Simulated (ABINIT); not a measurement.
## A GW chain in ABINIT: RbCdF3 (Pm-3m)

How does a plane-wave GW calculation on RbCdF3 (Pm-3m) run from the first input to the gap?

Program: ABINIT 10.8.3. Level of theory: LDA and many-body steps on it, plane waves. Results are calculated unless marked as measured.

## Step 1: The structure

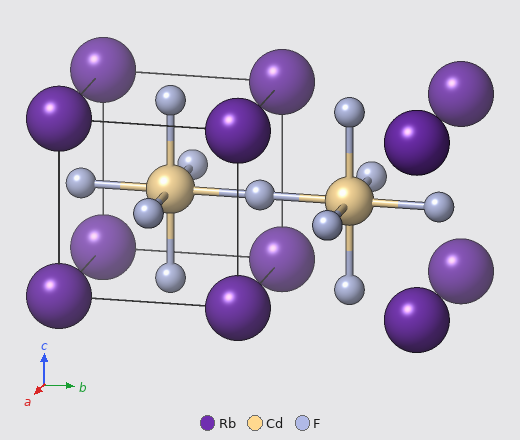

The starting structure, seen slightly off an axis (rubidium purple, cadmium orange, fluorine light blue). 1×2×1 cells are drawn. Some periodic images of atoms are drawn too.

Coordinates:

```cif
data_structure
_symmetry_space_group_name_H-M 'P 1'
_symmetry_Int_Tables_number 1
_cell_length_a 4.4250
_cell_length_b 4.4250
_cell_length_c 4.4250
_cell_angle_alpha 90.000
_cell_angle_beta 90.000
_cell_angle_gamma 90.000
_cell_volume 86.64
loop_
_atom_site_label
_atom_site_type_symbol
_atom_site_fract_x
_atom_site_fract_y
_atom_site_fract_z
_atom_site_occupancy
Rb1 Rb 0.00000 0.00000 0.00000 1
Cd2 Cd 0.50000 0.50000 0.50000 1
F3 F 0.00000 0.50000 0.50000 1
F4 F 0.50000 0.00000 0.50000 1
F5 F 0.50000 0.50000 0.00000 1
```

The cell and positions are those that the Materials Project relaxed with its own functionals (PBE, PBE+U or r2SCAN), kept fixed.

## Step 2: Ground state

This step: ABINIT 10.8.3; DFT, LDA, plane waves, norm-conserving pseudopotentials.

The ground-state density comes first.

Input file run.abi:

```
acell 3*1.0 Angstrom
rprim 
  4.424980730000 0.000000000000 0.000000000000
  0.000000000000 4.424980730000 0.000000000000
  0.000000000000 0.000000000000 4.424980730000
ntypat 3
znucl 37 48 9
natom 5
typat 1 2 3 3 3
xred 
  0.000000000000 0.000000000000 0.000000000000
  0.500000000000 0.500000000000 0.500000000000
  0.000000000000 0.500000000000 0.500000000000
  0.500000000000 0.000000000000 0.500000000000
  0.500000000000 0.500000000000 0.000000000000
pp_dirpath "pseudos"
pseudos "Rb.upf, Cd.upf, F.upf"
ecut 47
ngkpt 6 6 6
nshiftk 1
shiftk 0 0 0
kptopt 1
chksymbreak 0
nband 31
occopt 1
tolvrs 1e-10
nstep 60
prtwf 0
optforces 0
optstress 0
indata_prefix "in"
outdata_prefix "out"
tmpdata_prefix "tmp"
```

Started as:

```console
$ OMP_NUM_THREADS=1 mpirun -n 8 abinit run.abi > log
```

Numbers of over 12 decimals in the logs are rounded to 6 here.

What it wrote:

```text
.Version 10.8.3 of ABINIT. v10.8.2 released Aug 2026.

 Symmetries : space group Pm -3 m (#221); Bravais cP (primitive cubic)
================================================================================
 Values of the parameters that define the memory need of the present run
     intxc =       0    ionmov =       0      iscf =       7    lmnmax =       6
     lnmax =       6     mgfft =      54  mpssoang =       3    mqgrid =    3001
     natom =       5  nloc_mem =       1    nspden =       1   nspinor =       1
    nsppol =       1      nsym =      48    n1xccc =    2501    ntypat =       3
    occopt =       1   xclevel =       1
-    mband =          31        mffmem =           1         mkmem =           3
       mpw =        9030          nfft =      157464          nkpt =          20
================================================================================
  Rough estimation (10% accuracy) of disk space for files :
================================================================================

--------------------------------------------------------------------------------
------------- Echo of variables that govern the present computation ------------
--------------------------------------------------------------------------------
 -outvars: echo values of preprocessed input variables --------
            acell      1.8897261259E+00  1.8897261259E+00  1.8897261259E+00 Bohr

      chksymbreak           0
             ecut      4.70000000E+01 Hartree
-          fftalg         312

              ixc       -1012
              kpt      0.00000000E+00  0.00000000E+00  0.00000000E+00
                       1.66666667E-01  0.00000000E+00  0.00000000E+00
                       3.33333333E-01  0.00000000E+00  0.00000000E+00
                       5.00000000E-01  0.00000000E+00  0.00000000E+00
                       1.66666667E-01  1.66666667E-01  0.00000000E+00
                       3.33333333E-01  1.66666667E-01  0.00000000E+00
                       5.00000000E-01  1.66666667E-01  0.00000000E+00
                       3.33333333E-01  3.33333333E-01  0.00000000E+00
                       5.00000000E-01  3.33333333E-01  0.00000000E+00
   [... 9 further rows ...]
                       5.00000000E-01  5.00000000E-01  3.33333333E-01
                       5.00000000E-01  5.00000000E-01  5.00000000E-01
         kptrlatt        6    0    0      0    6    0      0    0    6
          kptrlen      5.01720102E+01
P           mkmem           3
            natom           5
            nband          31
            ngfft          54      54      54
             nkpt          20
            nstep          60
             nsym          48
           ntypat           3
              occ      2.000000  2.000000  2.000000  2.000000  2.000000  2.000000
                       2.000000  2.000000  2.000000  2.000000  2.000000  2.000000
                       2.000000  2.000000  2.000000  2.000000  2.000000  2.000000
                       2.000000  2.000000  2.000000  2.000000  2.000000  2.000000
                       2.000000  0.000000  0.000000  0.000000  0.000000  0.000000
                       0.000000
        optforces           0
        optstress           0
            prtwf           0
            rprim      4.4249807300E+00  0.0000000000E+00  0.0000000000E+00
[...]
spgroup         221

           tolvrs      1.00000000E-10

             xred      0.0000000000E+00  0.0000000000E+00  0.0000000000E+00
[...]
znucl       37.00000   48.00000    9.00000

================================================================================

 chkinp: Checking input parameters for consistency.

================================================================================
== DATASET  1 ==================================================================
-   mpi_nproc: 8, omp_nthreads: 1 (-1 if OMP is not activated)

--- !DatasetInfo
iteration_state: {dtset: 1, }
dimensions: {natom: 5, nkpt: 20, mband: 31, nsppol: 1, nspinor: 1, nspden: 1, mpw: 9030, }
cutoff_energies: {ecut:  47.0, pawecutdg:  -1.0, }
electrons: {nelect:   5.00000000E+01, charge:   0.00000000E+00, occopt:   1.00000000E+00, tsmear:   1.00000000E-02, }

 Real(R)+Recip(G) space primitive vectors, cartesian coordinates (Bohr,Bohr^-1):
 R(1)=  8.3620017  0.0000000  0.0000000  G(1)=  0.1195886  0.0000000  0.0000000
 R(2)=  0.0000000  8.3620017  0.0000000  G(2)=  0.0000000  0.1195886  0.0000000
 R(3)=  0.0000000  0.0000000  8.3620017  G(3)=  0.0000000  0.0000000  0.1195886
 Unit cell volume ucvol=  5.8469685E+02 bohr^3
 Angles (23,13,12)=  9.00000000E+01  9.00000000E+01  9.00000000E+01 degrees

 getcut: wavevector=  0.0000  0.0000  0.0000  ngfft=  54  54  54
         ecut(hartree)=     47.000   => boxcut(ratio)=   2.09252

--- Pseudopotential description ------------------------------------------------
- Rb Generated using ONCVPSP code by D. R. Hamann
- 37.00000   9.00000  180309                  znucl, zion, pspdat
12 -1012 2 -1 2226                            pspcod,pspxc,lmax,lloc,mmax
     nproj     2     2     2
  pspatm : epsatm=   34.43095479
         --- l  ekb(1:nproj) -->
[...]
pspatm: atomic psp has been read  and splines computed

- Cd Generated using ONCVPSP code by D. R. Hamann
- 48.00000  20.00000  180309                  znucl, zion, pspdat
12 -1012 2 -1 1336                            pspcod,pspxc,lmax,lloc,mmax
     nproj     2     2     2
  pspatm : epsatm=   23.37058476
         --- l  ekb(1:nproj) -->
[...]
pspatm: atomic psp has been read  and splines computed

- F Generated using ONCVPSP code by D. R. Hamann
-  9.00000   7.00000  201202                  znucl, zion, pspdat
12 -1012 2 -1 824                             pspcod,pspxc,lmax,lloc,mmax
     nproj     2     2     1
  pspatm : epsatm=    4.94580260
         --- l  ekb(1:nproj) -->
[...]
2   -2.364936
 pspatm: atomic psp has been read  and splines computed

   3.63194737E+03                                ecore*ucvol(ha*bohr**3)
--------------------------------------------------------------------------------

_setup2: Arith. and geom. avg. npw (full set) are    8997.551    8997.537

================================================================================

--- !BeginCycle
iteration_state: {dtset: 1, }
solver: {iscf: 7, nstep: 60, nline: 4, wfoptalg: 0, }
tolerances: {tolvrs: 1.00E-10, }

     iter   Etot(hartree)      deltaE(h)  residm     vres2
 ETOT  1  -268.65174558425    -2.687E+02 3.403E+00 2.438E+04
 ETOT  2  -273.45492313599    -4.803E+00 1.243E+00 2.066E+04
 ETOT  3  -275.93770852563    -2.483E+00 9.708E-02 4.526E+03
 ETOT  4  -276.12306854439    -1.854E-01 4.918E-02 2.128E+03
 ETOT  5  -276.17830598131    -5.524E-02 6.923E-03 1.618E+03
 ETOT  6  -276.23592865660    -5.762E-02 4.954E-02 9.034E+02
 ETOT  7  -276.30954771910    -7.362E-02 4.018E-02 3.736E+01
 ETOT  8  -276.31301193955    -3.464E-03 3.121E-02 4.590E-02
 ETOT  9  -276.31302750932    -1.557E-05 1.739E-01 6.413E-03
 ETOT 10  -276.31302798535    -4.760E-07 1.329E-02 5.485E-04
 ETOT 11  -276.31302809381    -1.085E-07 1.734E-02 4.155E-05
 ETOT 12  -276.31302810046    -6.646E-09 3.688E-03 2.949E-06
 ETOT 13  -276.31302810089    -4.305E-10 6.549E-03 1.091E-07
 ETOT 14  -276.31302810088     1.330E-11 2.766E-03 2.860E-09
 ETOT 15  -276.31302810087     1.097E-11 5.276E-03 3.750E-10
 ETOT 16  -276.31302810089    -2.643E-11 2.291E-03 5.245E-12

 At SCF step   16       vres2   =  5.24E-12 < tolvrs=  1.00E-10 =>converged.

--- !ResultsGS
iteration_state: {dtset: 1, }
comment   : Summary of ground state results
lattice_vectors:
- [  8.3620017,   0.0000000,   0.0000000, ]
- [  0.0000000,   8.3620017,   0.0000000, ]
- [  0.0000000,   0.0000000,   8.3620017, ]
lattice_lengths: [   8.36200,    8.36200,    8.36200, ]
lattice_angles: [ 90.000,  90.000,  90.000, ] # degrees, (23, 13, 12)
lattice_volume:   5.8469685E+02
convergence: {deltae: -2.643E-11, res2:  5.245E-12, residm:  2.291E-03, diffor:  0.000E+00, }
etotal    :  -2.76313028E+02
entropy   :   0.00000000E+00
fermie    :   2.32120446E-02
cartesian_stress_tensor: null
pressure_GPa: null
xred      :
- [  0.0000E+00,   0.0000E+00,   0.0000E+00, Rb]
- [  5.0000E-01,   5.0000E-01,   5.0000E-01, Cd]
- [  0.0000E+00,   5.0000E-01,   5.0000E-01,  F]
- [  5.0000E-01,   0.0000E+00,   5.0000E-01,  F]
- [  5.0000E-01,   5.0000E-01,   0.0000E+00,  F]
cartesian_forces: null
force_length_stats: {min: null, max: null, mean: null, }

 Integrated electronic density in atomic spheres:
 ------------------------------------------------
 Atom  Sphere_radius  Integrated_density
[...]
================================================================================

 ----iterations are completed or convergence reached----

 Mean square residual over all n,k,spin=   75.047E-07; max=  22.906E-04
 reduced coordinates (array xred) for    5 atoms
       0.000000000000      0.000000000000      0.000000000000
       0.500000000000      0.500000000000      0.500000000000
       0.000000000000      0.500000000000      0.500000000000
       0.500000000000      0.000000000000      0.500000000000
       0.500000000000      0.500000000000      0.000000000000
 rms dE/dt=  0.0000E+00; max dE/dt=  0.0000E+00; dE/dt below (all hartree)
    1       0.000000000000      0.000000000000      0.000000000000
    2       0.000000000000      0.000000000000      0.000000000000
    3       0.000000000000      0.000000000000      0.000000000000
    4       0.000000000000      0.000000000000      0.000000000000
    5       0.000000000000      0.000000000000      0.000000000000

 cartesian coordinates (angstrom) at end:
    1      0.000000     0.000000     0.000000
    2      2.212490     2.212490     2.212490
    3      0.000000     2.212490     2.212490
    4      2.212490     0.000000     2.212490
    5      2.212490     2.212490     0.000000
 length scales=  1.889726125908  1.889726125908  1.889726125908 bohr
              =  1.000000000000  1.000000000000  1.000000000000 angstroms
 prteigrs : about to open file out_EIG
 Fermi (or HOMO) energy (hartree) =   0.02321   Average Vxc (hartree)=  -0.36920
 Eigenvalues (hartree) for nkpt=  20  k points:
 kpt#   1, nband= 31, wtk=  0.00463, kpt=  0.0000  0.0000  0.0000 (reduced coord)
  -3.60530   -2.17909   -2.17909   -2.17909   -0.84611   -0.72335   -0.71303   -0.71303
  -0.26149   -0.26149   -0.26149   -0.15999   -0.15999   -0.15999   -0.14431   -0.14431
  -0.09582   -0.09582   -0.09582   -0.03803   -0.03803   -0.03803   -0.03340   -0.03340
  -0.03340    0.13050    0.31601    0.31601    0.34317    0.41511    0.41511
 prteigrs : prtvol=0 or 1, do not print more k-points.

--- !EnergyTerms
iteration_state     : {dtset: 1, }
comment             : Components of total free energy in Hartree
kinetic             :  1.17230110286299E+02
hartree             :  9.74884927061781E+01
xc                  : -4.73265013527165E+01
Ewald energy        : -1.52030426761773E+02
psp_core            :  6.21167597218820E+00
local_psp           : -2.92332961160332E+02
non_local_psp       : -5.55341779073558E+00
total_energy        : -2.76313028100892E+02
total_energy_eV     : -7.51886053244997E+03
band_energy         : -3.04102795447565E+01

== END DATASET(S) ==============================================================
================================================================================

 -outvars: echo values of variables after computation  --------
           etotal     -2.7631302810E+02
            nband          31
             nkpt          20
          spgroup         221
 [... the other variables as echoed above ...]

 Calculation completed.
```

Wall time 60 s (8 MPI ranks of Arm Neoverse V1, shared host); peak memory 0.81 GiB; 8 min of CPU time.

Numbers from this step:

- total energy: -7518.8605 eV
- gap: 2.920 eV
- k of the valence top: 0.5, 0.5, 0.5
- k of the conduction bottom: 0, 0, 0
- least direct gap: 4.460 eV

The gap is indirect, with the least direct gap 1.54 eV higher.

(Continued in part 2 of 3.)

[Paths, hosts, dates, memory and timing lines, banners, echoed tables and standing remarks are left out of the program output.]

[Logs are printed without paths, hosts, clocks, repeated set-up lines and the standing remarks that a program may print on its own settings, such as how far it seeks lower states.]

[Runs of the session that timed out or met a known fault of the program may be left out.]

[Hosts, paths, dates, database ids (printed as entryN), source tags and the programs' standing remarks are cut or masked in the printed files.]

[G0W0 gaps are taken among the corrected bands and points alone; a level outside them can change the order at an edge.]

[Where the unnamed code stands beside ABINIT at settings called matched, ABINIT's density can come from a denser mesh and the files from another edition; pairs whose starting gaps differed by over 0.03 eV were left out, so agreement reads better than it is.]
